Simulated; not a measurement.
## LiNbO$_{2}$: 6 runs along one coordinate

System: LiNbO$_{2}$ (8 atoms in the cell).
Method: DFT PBE, scalar-relativistic, plane waves, PAW, PAW set soft_1, no spin polarisation.

The 6 runs differ only in the geometry, by a shift of atoms along one path in a fixed cell. The shift s is measured from run 4: Li1 moves along the Cartesian direction (0.00, 1.00, 0.00), and Li2, O5, O6, O7 and O8 with it in fixed proportion. The structure derives from an entry of the Crystallography Open Database.

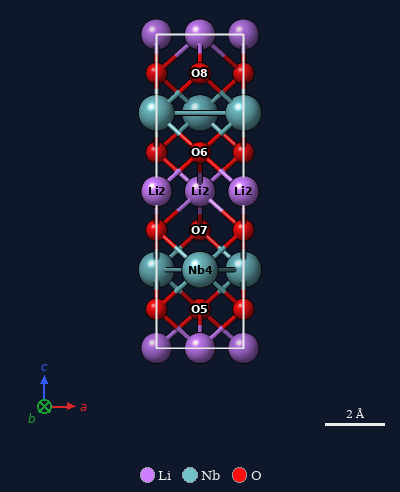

Figure 1. The structure of run 4 (ball-and-stick view of the cell 2 times as large as that of the calculation, set on its symmetry axes, along the b axis; atoms are numbered from 1 in the order of the input). An atom can appear more than once, as a periodic image.

**Input of run 4**
```yaml
crystal:
  lattice:
    - [2.9932147956, 0.0, 0.0]
    - [-1.4966073978, 2.592200052, 0.0]
    - [0.0, 0.0, 10.7933335659]
  atoms:
    - { symbol: Li, position: [-0.0505342942, -0.1010685884, 0.0] }
    - { symbol: Li, position: [0.0505342942, 0.1010685884, 0.5] }
    - { symbol: Nb, position: [0.3333333333, 0.6666666667, 0.75] }
    - { symbol: Nb, position: [0.6666666667, 0.3333333333, 0.25] }
    - { symbol: O, position: [0.3305032256, 0.6610064512, 0.1237808033] }
    - { symbol: O, position: [0.6694967744, 0.3389935488, 0.6237808033] }
    - { symbol: O, position: [0.3361634411, 0.6723268821, 0.3762191967] }
    - { symbol: O, position: [0.6638365589, 0.3276731179, 0.8762191967] }
basis:
  ecutwfc: 520.0
kpoints:
  mp_grid: { grid: [12, 12, 4] }
hamiltonian:
  xc: pbe
  pseudopotentials: { kind: paw, paw: { folder: soft_1 } }
scf:
  occupations: { method: gaussian, width: 0.05 }
output:
  forces: true
  stress: true
  eigenvalues: true
```

Command:
```bash
dft run input.yaml --threads 2 --pin off --max-ram 4096MiB --backend cpu --events-out ev --progress --plain --runs-dir out
```

Run 3 differs from it as follows:
```diff
-    - { symbol: Li, position: [-0.0505342942, -0.1010685884, 0.0] }
-    - { symbol: Li, position: [0.0505342942, 0.1010685884, 0.5] }
+    - { symbol: Li, position: [-0.0758014413, -0.1516028825, 0.0] }
+    - { symbol: Li, position: [0.0758014413, 0.1516028825, 0.5] }
-    - { symbol: O, position: [0.3305032256, 0.6610064512, 0.1237808033] }
-    - { symbol: O, position: [0.6694967744, 0.3389935488, 0.6237808033] }
-    - { symbol: O, position: [0.3361634411, 0.6723268821, 0.3762191967] }
-    - { symbol: O, position: [0.6638365589, 0.3276731179, 0.8762191967] }
+    - { symbol: O, position: [0.3290881717, 0.6581763435, 0.1237808033] }
+    - { symbol: O, position: [0.6709118283, 0.3418236565, 0.6237808033] }
+    - { symbol: O, position: [0.3375784949, 0.6751569899, 0.3762191967] }
+    - { symbol: O, position: [0.6624215051, 0.3248430101, 0.8762191967] }
```

**Results, with one run withheld**

```csv
run,shift s of Li1 (Å),"free energy per atom, from the lowest run given (meV)",pressure (GPa),gap on the mesh (eV),force along the path (eV/Å)
1,−0.3930,50.35,−9.57,1.52,1.657
2,−0.2620,28.08,−11.02,1.51,1.088
3,−0.1310,?,?,?,?
4,0.0000,5.56,−12.88,1.50,0.370
5,0.1310,1.30,−13.33,1.50,0.162
6,0.2620,0.00,−13.48,1.50,0.000
```

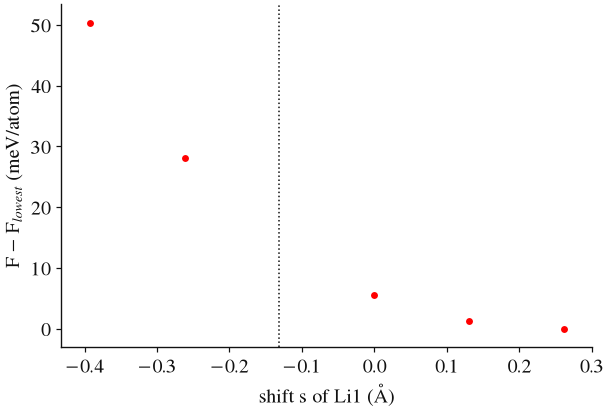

Figure 2. Free energy per atom of the runs given; the dotted line marks run 3.

Estimate the energy of run 3 from the others.

A cubic polynomial in the coordinate, fitted to the 5 runs given, misses them by at most 0.12 meV per atom. With x = s + 0.0524, it reads F = 8.1527 − 59.092 x + 145.87 x² − 129.67 x³ (meV per atom). At run 3 it gives 13.76 meV per atom, and the run itself gives 13.90. The slope of the fit gives a force −dF/ds of 0.675 eV/Å along the path (summed over the atoms that move), and the printed forces give 0.667 eV/Å. The fit has no minimum inside this range.

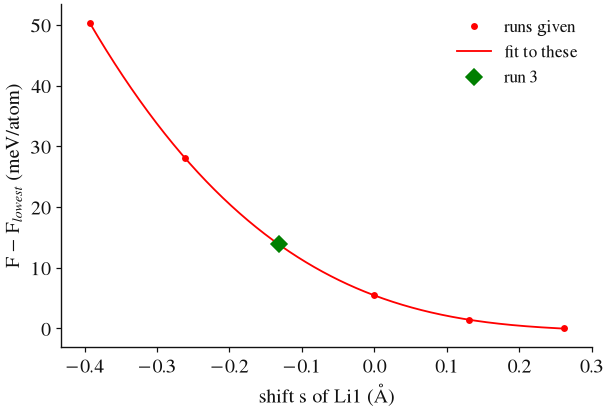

Figure 3. The fit and the withheld run.

**Output, shortened to warnings, some set-up lines, iterations and results (run 3)**
```
Basis set: ecut = 520 eV, 2285 PW (Γ), exchange–correlation on 48×48×162 points (8 copies of the dense FFT grid, shifted against one another)
Symmetry: 4 space group operations
k-points: 129 of 576 (time reversal used)
Initial density: superposition of atomic densities (chi_scale 0.1, normalization cell, long waves kept (reshape's long-wave potential 0.16 eV rms))
[...]
SCF iter   1: F=—  HF=-11792.598929 eV  |F-HF|=—  |Δ(HF+E_count)|=         —  Δρ=5.39e-2  dr2=1.75e0  ethr=3.10e-3  ⟨swp⟩=6.3  Hψ=20257  notcnv=0
SCF iter   2: F=—  HF=-11792.601531 eV  |F-HF|=—  |Δ(HF+E_count)|=   2.60e-3  Δρ=2.93e-2  dr2=5.98e-1  ethr=3.10e-3  ⟨swp⟩=2.0  Hψ=6341  notcnv=0  defer=341
SCF iter   3: F=—  HF=-11792.638254 eV  |F-HF|=—  |Δ(HF+E_count)|=   3.67e-2  Δρ=5.18e-3  dr2=1.93e-2  ethr=1.07e-3  ⟨swp⟩=2.2  Hψ=6587  notcnv=0  defer=343
SCF iter   4: F=—  HF=-11792.643463 eV  |F-HF|=—  |Δ(HF+E_count)|=   5.21e-3  Δρ=1.39e-3  dr2=2.08e-3  ethr=3.46e-5  ⟨swp⟩=2.3  Hψ=7397  notcnv=0  defer=342
SCF iter   5: F=—  HF=-11792.644595 eV  |F-HF|=—  |Δ(HF+E_count)|=   1.13e-3  Δρ=3.81e-4  dr2=1.79e-4  ethr=3.72e-6  ⟨swp⟩=2.0  Hψ=5872  notcnv=0  defer=342
SCF iter   6: F=—  HF=-11792.644652 eV  |F-HF|=—  |Δ(HF+E_count)|=   5.76e-5  Δρ=6.92e-5  dr2=4.84e-6  ethr=3.20e-7  ⟨swp⟩=2.0  Hψ=5887  notcnv=0  defer=342
SCF iter   7: F=—  HF=-11792.644646 eV  |F-HF|=—  |Δ(HF+E_count)|=   6.10e-6  Δρ=1.51e-5  dr2=1.79e-7  ethr=8.65e-9  ⟨swp⟩=2.0  Hψ=7104  notcnv=0  defer=342
SCF iter   8: F=-11792.644646 eV  HF=-11792.644646 eV  |F-HF|=4.06e-9  |Δ(HF+E_count)|=   1.79e-7  Δρ=3.78e-6  dr2=9.89e-9  ethr=1.79e-10  ⟨swp⟩=8.8  Hψ=18083  notcnv=0
SCF 1 converged in 8 iterations: F = -11792.644646 eV  dr2 = 9.89e-9
SCF converged after 8 iterations
Free energy (F): -11792.644646 eV
Harris-Foulkes:  -11792.644646 eV  (|F-HF|=4.06e-9)
Internal energy: -11792.644646 eV  (E = F + TS)
E sigma→0 (E₀):  -11792.644646 eV
Fermi energy:    12.655439 eV
--- Per-component energies (eV) ---
  E_band       = -403.011648
  E_kinetic    = 1447.087285
  E_local      = -3346.130362  (includes V_loc(G=0)·N_el)
  E_nonlocal   = 355.295240
  E_hartree    = 1185.214311
  E_xc         = -636.409792
  E_vxc        = -790.767297  (∫ρ·V_xc dr)
  E_paw        = -6860.131706  (= ΣΔE_a)
  E_vpaw       = -438.926447  (= ΣTr[D̂ρ^β])
  E_aug_tail   = 0.001028  (compensation charges beyond the density's cutoff)
  E_ewald      = -3937.570652
  E_smearing   = -0.000000  (= −TS)
  E_closure    = 0.000000  (closes the sum)
  Σ components = -11792.644646   (vs F -11792.644646, Δ=0.00e0)
--- Forces (eV/Å), atoms counted from 1 ---
  atom   1  Li     0.00000000     0.33086901     0.13455883
  atom   2  Li     0.00000000    -0.33086901     0.13455883
  atom   3  Nb     0.00000000     0.04163778     0.02195550
  atom   4  Nb     0.00000000    -0.04163778     0.02195550
  atom   5  O      0.00000000     0.13120639     0.88288680
  atom   6  O      0.00000000    -0.13120639     0.88288680
  atom   7  O      0.00000000     0.08784357    -1.03940628
  atom   8  O      0.00000000    -0.08784357    -1.03940628
  max |Σ_I F_I| component: 1.03e-5 eV/Å
--- Stress (GPa, compression-positive) ---
      -13.657079       0.000000       0.000000
        0.000000     -12.133727       0.000000
        0.000000       0.000000     -10.558948
  P = ⅓ Tr σ = -12.1166 GPa (-121.166 kbar)
```

Timing: 6 timed runs behind this (PBE single point; inputs of 8 atoms) took 5.1 to 39 s of wall time each (median 29 s), on 2 threads of Arm Neoverse N1 or Arm Neoverse V2. The hosts were shared, so the times are rough. The program was a development build.
